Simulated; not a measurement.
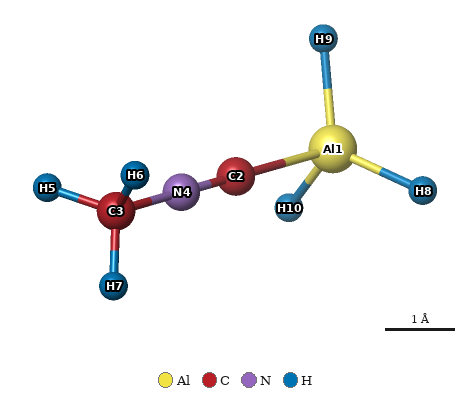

**Figure 1.** The structure as given in the input (ball-and-stick view, seen at a tilt; atoms are numbered from 1 in the order of the input). Sticks mark near contacts. Bond lengths as drawn: Al–C 2.08 Å, Al–H 1.62 Å, C–H 1.11 Å and C–N 1.18 to 1.41 Å.

## Run report: C2H6AlN, single-point calculation

System: C2H6AlN.
Method: RHF-MP2, frozen core/def2-TZVP.

The geometry comes from this level: PBE-D4/def2-SVP.

**What the program printed**
```
Functional definition: HF
  name "HF"
  cite "Fock, Z. Phys. 61, 126 (1930) doi:10.1007/BF01340294"
  parent pbe
  exchange = exact_x
  correlation = 0
these checks for a lower state are left out or cut short: starts
1122 factors; integrals over basis functions are off by at most 1.3e-3 eV
mean field evaluation 1: about -10219.9363 eV, gradient 2.6e1 eV
mean field evaluation 2: about -10220.6537 eV, gradient 8.5e-1 eV
mean field evaluation 4: about -10220.8876 eV, gradient 1.1e-2 eV
mean field evaluation 8: about -10220.8876 eV, gradient 2.8e-6 eV
mean field -10220.88764195 eV, -375.6106928751 hartree, gradient 2.8e-6 eV, S^2 0.000000; 0 other end points of the search recorded, 0 dependent functions left out
8 core orbitals not correlated: weight in the atoms' cores, before any rotation towards them, 1.000 or more for the frozen orbitals, at most 0.000 for the correlated occupied ones
reference -10220.88764195 eV, -375.6106928751 hartree; 11, 11 occupied and 147, 147 virtual orbitals, 1122 factors
second order -16.13556200 eV of doubles, -0.00000000 eV of singles
Total energy: -10237.02320395 eV, -376.2036638415 hartree
Checks for a lower state left out: starts
```

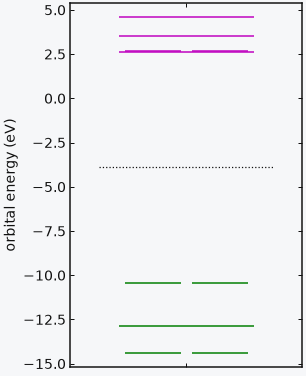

**Figure 2.** Orbital energies near the frontier; the dotted line parts filled from empty levels, and levels within 0.02 eV of each other stand side by side. Highest filled −10.43 eV, lowest empty 2.64 eV, 13.07 eV apart.

This output came from the following input.

**Input file**
```yaml
crystal:
  periodic: [false, false, false]
  atoms:
    - {symbol: Al, position_ang: [0.000074, 0.005445, -2.437687]}
    - {symbol: C, position_ang: [-0.005831, 0.002989, -0.353598]}
    - {symbol: C, position_ang: [0.000242, -0.005107, 2.232461]}
    - {symbol: N, position_ang: [-0.004212, -0.000253, 0.821412]}
    - {symbol: H, position_ang: [-1.040660, -0.016431, 2.613131]}
    - {symbol: H, position_ang: [0.514033, 0.901098, 2.611066]}
    - {symbol: H, position_ang: [0.531282, -0.904017, 2.604618]}
    - {symbol: H, position_ang: [1.596942, 0.006731, -2.688447]}
    - {symbol: H, position_ang: [-0.797123, 1.386422, -2.701216]}
    - {symbol: H, position_ang: [-0.794759, -1.376897, -2.701740]}
basis:
  gaussian: {orbitals: def2-TZVP, initial_orbitals: start.molden}
correlation: {method: mp2}
scf: {omitted_lower_state_checks: [starts]}
output: {orbitals: {seedname: orbitals}}
```

Launch command:
```bash
dft run in.yaml --threads 2 --pin off --events-out ev --progress --plain --max-ram 4352MiB
```

**Summary**

- outcome: converged
- total energy: −10237.0232 eV
- mean-field energy: −10220.8876 eV
- SCF solution under orbital rotations: stable
- HOMO: −10.43 eV
- LUMO: 2.64 eV
- hardware: 2 threads of Arm Neoverse V1, 23 GiB of memory available, shared host
- wall time: 1.8 s (CPU time 3.3 s)
- peak memory: 0.26 GiB
